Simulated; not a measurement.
# Charge states of O_i in AlPO₄

An O interstitial, placed in a void with 6 neighbours (O_i) in AlPO₄ (P3₁21), in a supercell of 72 atoms, by PBEsol. Formation energies are given with chemical potentials of the pure elements. For O this is the O-rich limit, where the defect costs the least; other conditions shift all charge states alike. Each straight piece belongs to one charge state, whose charge is the slope; dots mark the transition levels.

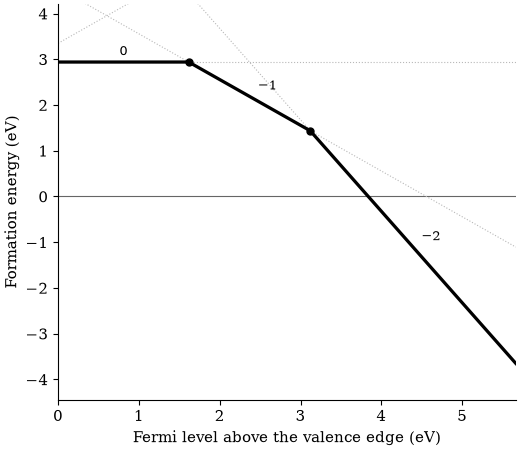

**Which charge state is the lowest with the Fermi level 2.3 eV above the valence edge, and what does the defect cost there?** −1, at 2.26 eV.

**Where is the level ε(−1/−2)?** 3.12 eV above the valence edge, which is 2.54 eV below the conduction edge.

**Does it act as a donor or an acceptor when the Fermi level is in the middle of the gap?** As an acceptor: it is negatively charged.

Where a line runs below zero the crystal would take up the defect until the Fermi level has moved. Charge states from +1 to −2 were run. Only this site was run; in some charge states another one may be lower. The corrections for finite cell size reach 1.28 eV. PBEsol gives a gap of 5.66 eV, probably less than the measured one, and it can misplace deep levels by an eV or more. Whether AlPO₄ takes this structure at room conditions isn't tested here.

Unless a measurement is named, the values are calculated.

Wall times in the study that this comes from, which may hold more runs than are used here, all on 4 threads of Arm Neoverse V2, shared host:

| run | level | formula | atoms | charge | k-mesh | cutoff | runs | wall time |
| --- | --- | --- | --- | --- | --- | --- | --- | --- |
| relaxation of atoms | PBEsol | Al12P12O49 | 73 | -2 to 0 | 1×1×1 | 420 eV | 2 | 2.8 to 3.3 min each |
| relaxation of atoms | PBEsol, spin-polarised | Al12P12O49 | 73 | -2 to +1 | 1×1×1 | 420 eV | 4 | 3.6 to 8 min each |
| relaxation of atoms and bands | PBEsol | AlPO4 | 18 | 0 | 2×2×1 | 420 eV | 1 | 3.1 min |
| SCF, from a saved state | PBEsol | Al12P12O49 | 73 | -2 to 0 | 2×2×2 | 420 eV | 6 | 67 s to 2 min each |
| SCF and fields at the nuclei, from a saved state | PBEsol, spin-polarised | Al12P12O49 | 73 | -2 to +1 | 2×2×2 | 420 eV | 4 | 2.5 to 3 min each |
| SCF and bands | PBEsol | AlPO4 | 18 | 0 | 4×4×2 | 420 eV | 1 | 2 min |
| place-levels (post-processing) | PBEsol | Al12P12O49 | 73 | 0 | – | – | 1 | 0.63 s |

Each time is that of one step. Some steps read the files of earlier runs, which need not all be listed here.
